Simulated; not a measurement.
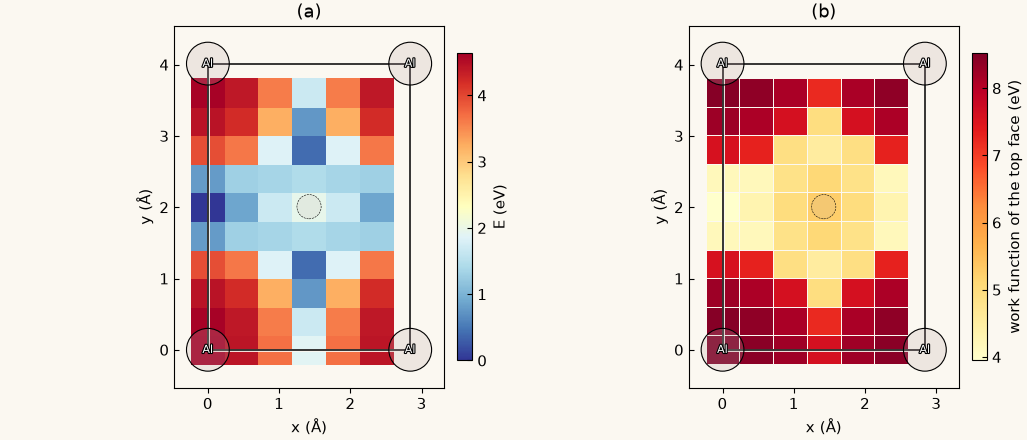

N on an Al(110) slab cut from the Fm-3m phase, its upper half relaxed before the scan (4 atoms of substrate and one adsorbate in a 1 × 1 cell). N is moved over the surface cell; relaxed at each place: the height of the adsorbate's atoms; substrate rigid; the origin of the map has the adsorbate above Al4. Places are given modulo a cell vector. The map is drawn in real space over the plane of the surface. Grid: 6 × 10 points; 24 points were computed and 36 follow by symmetry. Energies: eV, counted from the lowest grid point. At some places the adsorbate sinks to or below the level of the top layer. With one adsorbate in each 1 × 1 cell, its nearest image is 2.8 Å away, so neighbouring adsorbates interact. These are results of DFT PBEsol, scalar-relativistic, plane waves, PAW, not measurements. Settings: cutoff 420 eV, k-mesh 9×7×1, gaussian smearing 0.1 eV, no spin polarisation.

Panel (a) is the energy and panel (b) the computed work function of the top face on the same grid.

In the figure: one coloured cell a grid point, labelled circles for the atoms of the top layer and small ones for the second layer, the outline of one cell of the plane.

**How does the work function of the top face vary over the map, and what is it at the lowest grid point?**

It runs from 3.95 eV at a place at or below the level of the top layer, (0/6, 5/10) of the cell vectors to 8.52 eV at the top site over a surface Al atom, (0/6, 0/10) of the cell vectors. At the lowest grid point, a place at or below the level of the top layer, (0/6, 5/10) of the cell vectors, it is 3.95 eV.

```
second ↓, first →   0/6   1/6   2/6   3/6   4/6   5/6
             9/10  8.47  8.37  8.12  7.22  8.12  8.37
             8/10  8.25  8.11  7.61  4.96  7.61  8.11
             7/10  7.57  7.31  4.93  4.55  4.93  7.31
             6/10  4.18  4.17  4.84  5.08  4.84  4.17
             5/10  3.95  4.32  4.98  5.26  4.98  4.32
             4/10  4.18  4.17  4.84  5.08  4.84  4.17
             3/10  7.57  7.31  4.93  4.55  4.93  7.31
             2/10  8.25  8.11  7.61  4.96  7.61  8.11
             1/10  8.47  8.37  8.12  7.22  8.12  8.37
             0/10  8.52  8.43  8.23  7.60  8.23  8.43
```

PAW datasets: the set soft_1.

Cost: the run behind this (5 atoms in its input) needed 18 min (wall time) on one thread of Arm Neoverse V1. Command: `dft run input.yaml --threads 1 --pin off --max-ram 3072MiB --backend cpu --events-out ev --progress --plain --runs-dir out`. The host was shared, and the program was a development build.
